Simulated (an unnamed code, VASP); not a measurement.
# Cross-check of FeO (Wuestite) between VASP and the unnamed code

One calculation is typed for both programs; each brings its own data sets and cutoff. How far apart do they land?

Method: plane waves, with VASP 6.6.1 beside it; band structure at r2SCAN, band structure at LDA and band structure at LDA, DFT+U, in the unnamed code.

In doubt: warnings of the run leave room for a lower electronic state, so energies may not be the lowest and differences between runs may mislead; on Fe and Co compounds r2SCAN can change the orbital order between nearby geometries, unless the shell is half filled, which bears on forces and vibrations.

### 1. The structure

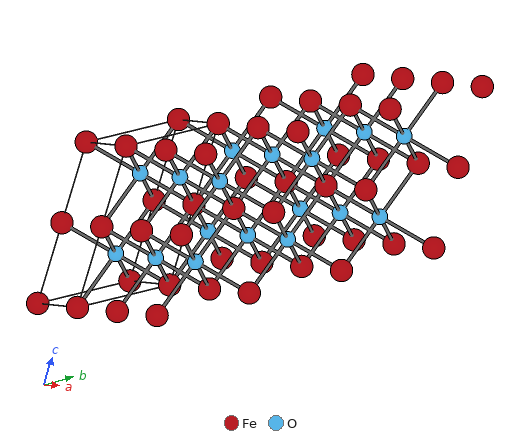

Start, viewed slightly off an axis; iron red, oxygen blue. 3×3×1 cells are drawn. Bonds to atoms that aren't drawn are left out. Some periodic images of atoms are drawn too.

Structure file:

```cif
data_structure
_symmetry_space_group_name_H-M 'Fm-3m'
_symmetry_Int_Tables_number 225
_cell_length_a 4.3000
_cell_length_b 4.3000
_cell_length_c 4.3000
_cell_angle_alpha 90.000
_cell_angle_beta 90.000
_cell_angle_gamma 90.000
_cell_volume 79.51
loop_
_atom_site_label
_atom_site_type_symbol
_atom_site_symmetry_multiplicity
_atom_site_Wyckoff_symbol
_atom_site_fract_x
_atom_site_fract_y
_atom_site_fract_z
_atom_site_occupancy
Fe1 Fe 4 a 0.00000 0.00000 0.00000 1
O1 O 4 b 0.00000 0.00000 0.50000 1
```

### 2. VASP: band structure, r2SCAN

The same path points are solved in both programs, so levels can be compared one by one.

Lines of VASP's logs that name or quote its potential files are left out.

Contents of INCAR:

```
SYSTEM = FeO
PREC = Accurate
ENCUT = 460
EDIFF = 1E-06
NELM = 100
ISMEAR = 0
SIGMA = 0.03
LREAL = .FALSE.
ALGO = Normal
METAGGA = R2SCAN
LASPH = .TRUE.
NBANDS = 30
ISPIN = 2
MAGMOM = 3 -3 0 0
LMAXMIX = 4
LORBIT = 11
LWAVE = .FALSE.
LCHARG = .FALSE.
KPAR = 8
```

Contents of POSCAR:

```
FeO
1.0
    0.0000000000      2.1500000000      2.1500000000
    2.1500000000      0.0000000000      2.1500000000
    4.3000000000      4.3000000000      0.0000000000
Fe O
2 2
Direct
    0.0000000000      0.0000000000      0.0000000000
    0.0000000000      0.0000000000      0.5000000000
    0.5000000000      0.5000000000      0.2500000000
    0.5000000000      0.5000000000      0.7500000000
```

Contents of KPOINTS:

```
Automatic mesh
0
Gamma
8 8 8
0 0 0
```

Contents of KPOINTS_OPT:

```
Line mode
10
Line-mode
Reciprocal
  0.00000000   0.00000000   0.00000000 GAMMA
  0.00000000   0.50000000   0.50000000 L

  0.00000000   0.50000000   0.50000000 L
 -0.37500000   0.31250000   0.12500000 B1

 -0.31250000   0.31250000   0.50000000 B
  0.00000000   0.00000000   0.50000000 Z

  0.00000000   0.00000000   0.50000000 Z
  0.00000000   0.00000000   0.00000000 GAMMA

  0.00000000   0.00000000   0.00000000 GAMMA
 -0.34375000   0.34375000   0.00000000 X

 -0.34375000   0.31250000   0.31250000 Q
 -0.50000000   0.00000000   0.00000000 F

 -0.50000000   0.00000000   0.00000000 F
 -0.46875000   0.00000000   0.18750000 P1

 -0.46875000   0.00000000   0.18750000 P1
  0.00000000   0.00000000   0.50000000 Z

  0.00000000   0.50000000   0.50000000 L
  0.00000000   0.46875000   0.81250000 P
```

Potentials, in the order of the species: Fe and O (PBE family, release 64).

Started as:

```console
$ mpirun -np 8 vasp_std
```

Numbers of over 12 decimals in the logs are rounded to 6 here.

What it wrote:

```text
[banner, memory and clock lines left out]
running    8 mpi-ranks, on    1 nodes
 distrk:  each k-point on    1 cores,    8 groups
 distr:  one band on    1 cores,    1 groups

 POSCAR found type information on POSCAR FeO
 POSCAR found :  2 types and       4 ions
|                                                                             |
|           W    W    AA    RRRRR   N    N  II  N    N   GGGG   !!!           |
|           W    W   A  A   R    R  NN   N  II  NN   N  G    G  !!!           |
|           W    W  A    A  R    R  N N  N  II  N N  N  G       !!!           |
|           W WW W  AAAAAA  RRRRR   N  N N  II  N  N N  G  GGG   !            |
|           WW  WW  A    A  R   R   N   NN  II  N   NN  G    G                |
|           W    W  A    A  R    R  N    N  II  N    N   GGGG   !!!           |
|                                                                             |
|     For optimal performance we recommend to set                             |
|       NCORE = 2 up to number-of-cores-per-socket                            |
|     NCORE specifies how many cores store one orbital (NPAR=cpu/NCORE).      |
|     This setting can greatly improve the performance of VASP for DFT.       |
|     The default, NCORE=1 might be grossly inefficient on modern             |
|     multi-core architectures or massively parallel machines. Do your        |
|     Unfortunately you need to use the default for GW and RPA                |
|     calculations (for HF NCORE is supported but not extensively tested      |
|     yet).                                                                   |
|                                                                             |

|                                                                             |
|               ----> ADVICE to this user running VASP <----                  |
|                                                                             |
|     You enforced a specific xc type in the INCAR file but a different       |
|     [... a line on the potential file left out ...]
|     I HOPE YOU KNOW WHAT YOU ARE DOING!                                     |
|                                                                             |

 LDA part: xc-table for (None), standard interpolation
 POSCAR, INCAR and KPOINTS ok, starting setup
 FFT: planning ... GRIDC
 FFT: planning ... GRID_SOFT
 FFT: planning ... GRID
 WAVECAR not read
 entering main loop
       N       E                     dE             d eps       ncg     rms          rms(c)
DAV:   1     0.204419236619E+03    0.20442E+03   -0.12099E+04  8160   0.106E+03
DAV:   2    -0.341789666967E+02   -0.23860E+03   -0.21279E+03  7992   0.277E+02
DAV:   3    -0.561445229824E+02   -0.21966E+02   -0.20728E+02  8970   0.948E+01
DAV:   4    -0.565374187276E+02   -0.39290E+00   -0.39186E+00  8804   0.133E+01
DAV:   5    -0.565426487556E+02   -0.52300E-02   -0.52299E-02  8986   0.153E+00    0.250E+01
DAV:   6    -0.472733123203E+02    0.92693E+01   -0.44381E+01 10276   0.833E+01    0.335E+01
DAV:   7    -0.454154429263E+02    0.18579E+01   -0.95687E+00  9138   0.498E+01    0.151E+01
DAV:   8    -0.454667033445E+02   -0.51260E-01   -0.74897E-01  9120   0.565E+00    0.913E+00
DAV:   9    -0.454656562901E+02    0.10471E-02   -0.42039E-01 10868   0.466E+00    0.129E+00
DAV:  10    -0.454907258965E+02   -0.25070E-01   -0.82180E-02 10318   0.315E+00    0.725E-01
DAV:  11    -0.454908981781E+02   -0.17228E-03   -0.19056E-02 11624   0.157E+00    0.256E-01
DAV:  12    -0.454918060479E+02   -0.90787E-03   -0.18384E-03  9846   0.337E-01    0.127E-01
DAV:  13    -0.454920058716E+02   -0.19982E-03   -0.16377E-04 11408   0.149E-01    0.877E-02
DAV:  14    -0.454921397380E+02   -0.13387E-03   -0.46899E-04 10832   0.988E-02    0.252E-02
DAV:  15    -0.454921486486E+02   -0.89106E-05   -0.13715E-05 10826   0.253E-02    0.102E-02
DAV:  16    -0.454921502938E+02   -0.16452E-05   -0.51470E-06  9172   0.215E-02    0.563E-03
DAV:  17    -0.454921503252E+02   -0.31408E-07   -0.65008E-07  4592   0.166E-02
   1 F= -.45492150E+02 E0= -.45490641E+02  d E =-.301767E-02  mag=     0.0000
 Start KPOINTS_OPT (optional k-point list driver)
k-point batch [1-65\90]
       N       E                     dE             ncg
DAV:   1     0.150544738209E+05   -0.33506E+05     8128
DAV:   2     0.394858305665E+03   -0.14660E+05     8094
DAV:   3    -0.927383340041E+03   -0.13222E+04     8812
DAV:   4    -0.949582990053E+03   -0.22200E+02     8838
DAV:   5    -0.949833400427E+03   -0.25041E+00     8816
DAV:   6    -0.949838935010E+03   -0.55346E-02     8926
DAV:   7    -0.949839095427E+03   -0.16042E-03     8830
DAV:   8    -0.949839100009E+03   -0.45810E-05     6748
DAV:   9    -0.949839100629E+03   -0.62019E-06     5522
k-point batch [66-90\90]
       N       E                     dE             ncg
DAV:   1     0.320023136136E+05   -0.16785E+05     3208
DAV:   2     0.264983911179E+05   -0.55039E+04     3144
DAV:   3     0.260170454986E+05   -0.48135E+03     3396
DAV:   4     0.260092108308E+05   -0.78347E+01     3432
DAV:   5     0.260091202719E+05   -0.90559E-01     3366
DAV:   6     0.260091182231E+05   -0.20487E-02     3468
DAV:   7     0.260091181628E+05   -0.60358E-04     3312
DAV:   8     0.260091181610E+05   -0.17257E-05     2586
DAV:   9     0.260091181608E+05   -0.24539E-06     2178
```

Parts of OUTCAR (step 2):

```text
ion  position               nearest neighbor table
   1  0.000  0.000  0.000-   4 2.15   3 2.15   4 2.15   3 2.15   4 2.15   3 2.15   2 3.04   2 3.04
                             2 3.04   2 3.04   2 3.04   2 3.04
   2  0.000  0.000  0.500-   3 2.15   3 2.15   4 2.15   3 2.15   4 2.15   4 2.15   1 3.04   1 3.04
                             1 3.04   1 3.04   1 3.04   1 3.04
   3  0.500  0.500  0.250-   1 2.15   1 2.15   2 2.15   1 2.15   2 2.15   2 2.15
   4  0.500  0.500  0.750-   2 2.15   1 2.15   2 2.15   1 2.15   2 2.15   1 2.15

  LATTYP: Found a trigonal (rhomboedric) cell.
 ALAT       =     5.2664029470
 COS(alpha) =     0.8333333333

 Subroutine GETGRP returns: Found 12 space group operations
 (whereof 12 operations were pure point group operations)

The static configuration has the point symmetry D_3d.

 Found     65 irreducible k-points:

   k-points           NKPTS =     65   k-points in BZ     NKDIM =     65   number of bands    NBANDS=     30

   dimension x,y,z NGX =    24 NGY =   24 NGZ =   48
   dimension x,y,z NGXF=    48 NGYF=   48 NGZF=   96

   ENCUT  =  460.0 eV  33.81 Ry    5.81 a.u.   5.32  5.32 10.63*2*pi/ulx,y,z

   NELECT =      28.0000    total number of electrons

 k-points in reciprocal lattice and weights: Automatic mesh
   0.00000000  0.00000000  0.00000000       0.002
   0.12500000  0.00000000  0.00000000       0.012
   0.25000000  0.00000000  0.00000000       0.012
   0.37500000  0.00000000  0.00000000       0.012
   0.50000000  0.00000000  0.00000000       0.006
   0.12500000  0.12500000  0.00000000       0.012
   0.25000000  0.12500000  0.00000000       0.023
   0.37500000  0.12500000  0.00000000       0.023
   0.50000000  0.12500000  0.00000000       0.023
[...]
0.00000000  0.00000000  0.50000000       0.002
   0.50000000  0.00000000  0.50000000       0.006

 average (electrostatic) potential at core
       1 -48.9434       2 -48.9434       3 -73.9112       4 -73.9112

 E-fermi :   6.5428

 spin component 1
 k-point     1 :       0.0000    0.0000    0.0000
  band No.  band energies     occupation
    ...
     11       2.4937      1.00000
     12       3.7567      1.00000
     13       3.7567      1.00000
     14       6.3315      1.00000
     15       6.3316      1.00000
     16       7.1635      0.00000
     17       7.2714      0.00000
     18       8.9216      0.00000
     19       8.9217      0.00000
     20      11.0812      0.00000
    ...

 k-point     2 :       0.1250    0.0000    0.0000
  band No.  band energies     occupation
    ...
     11       2.8111      1.00000
     12       4.0911      1.00000
     13       4.0961      1.00000
     14       6.2372      1.00000
     15       6.4647      0.99988
     16       7.2787      0.00000
     17       8.1527      0.00000
     18       8.7132      0.00000
     19       8.7855      0.00000
     20      12.0541      0.00000
    ...

 k-point     3 :       0.2500    0.0000    0.0000
  band No.  band energies     occupation
    ...
     10       2.9241      1.00000
     11       2.9754      1.00000
     12       4.3578      1.00000
     13       4.3828      1.00000
     14       6.0684      1.00000
     15       6.7784      0.00000
     16       7.4225      0.00000
     17       8.6813      0.00000
     18       8.7077      0.00000
     19       9.8605      0.00000
    ...

 k-point     4 :       0.3750    0.0000    0.0000
  band No.  band energies     occupation
    ...
     10       2.9907      1.00000
     11       3.0171      1.00000
     12       4.2160      1.00000
     13       4.3580      1.00000
     14       6.0397      1.00000
     15       7.0578      0.00000
     16       7.6579      0.00000
     17       8.8871      0.00000
     18       9.0118      0.00000
     19      10.9313      0.00000
    ...

 k-point     5 :       0.5000    0.0000    0.0000
  band No.  band energies     occupation
    ...
     10       2.9594      1.00000
     11       3.0069      1.00000
     12       4.0956      1.00000
     13       4.2923      1.00000
     14       6.0868      1.00000
     15       7.1682      0.00000
     16       7.7947      0.00000
     17       9.0478      0.00000
     18       9.1901      0.00000
     19      11.0941      0.00000
    ...

 k-point     6 :       0.1250    0.1250    0.0000
  band No.  band energies     occupation
    ...
     11       2.9499      1.00000
     12       3.7941      1.00000
     13       3.9902      1.00000
     14       6.3004      1.00000
     15       6.4331      1.00000
     16       7.2492      0.00000
     17       8.0339      0.00000
     18       8.9301      0.00000
     19       9.0343      0.00000
     20      11.9420      0.00000
    ...

  Total       -1.0536398     -1.0536398     -1.0536398      0.6976156     -0.6976156     -0.6976156
  in kB      -42.4646350    -42.4646350    -42.4646350     28.1158619    -28.1158619    -28.1158619
  external PRESSURE =     -42.4646350 kB  Pullay stress =       0.0000000 kB

  energy-cutoff  :      460.00
  volume of cell :       39.75
      direct lattice vectors                 reciprocal lattice vectors
     0.000000000  2.150000000  2.150000000    -0.232558140  0.232558140  0.232558140
     2.150000000  0.000000000  2.150000000     0.232558140 -0.232558140  0.232558140
     4.300000000  4.300000000  0.000000000     0.116279070  0.116279070 -0.116279070

 POSITION                                       TOTAL-FORCE (eV/Angst)
 -----------------------------------------------------------------------------------
      0.00000      0.00000      0.00000         0.000000     -0.000000      0.000000
      2.15000      2.15000      0.00000        -0.000000      0.000000      0.000000
      2.15000      2.15000      2.15000         0.000000     -0.000000      0.000000
      4.30000      4.30000      2.15000         0.000000     -0.000000     -0.000000
 -----------------------------------------------------------------------------------
    total drift:                               -0.000000     -0.000000     -0.000000

  FREE ENERGIE OF THE ION-ELECTRON SYSTEM (eV)
  ---------------------------------------------------
  free  energy   TOTEN  =       -45.4921503252 eV

  energy  without entropy=      -45.4891326554  energy(sigma->0) =      -45.49064149

 total charge
# of ion       s       p       d       tot
------------------------------------------
    1        0.279   0.361   6.100   6.740
    2        0.279   0.361   6.100   6.740
    3        1.569   3.476   0.000   5.045
    4        1.569   3.476   0.000   5.045
--------------------------------------------------
tot          3.695   7.674  12.200  23.570

 magnetization (x)
# of ion       s       p       d       tot
------------------------------------------
    1        0.009   0.004   3.552   3.565
    2       -0.009  -0.004  -3.552  -3.565
    3        0.000   0.000   0.000   0.000
    4        0.000   0.000   0.000   0.000
--------------------------------------------------
tot          0.000   0.000   0.000   0.000

[... 1 further part left out ...]
```

The run ends at a pressure of -4.25 GPa.

(Continued in part 2 of 3.)

[Lines on the potential files, build, host, timing and source positions are cut from VASP's logs without a mark.]

[Logs are printed without paths, hosts, clocks, repeated set-up lines and the standing remarks that a program may print on its own settings, such as how far it seeks lower states.]

[Hosts, paths, dates, database ids (printed as entryN), source tags and the programs' standing remarks are cut or masked in the printed files.]
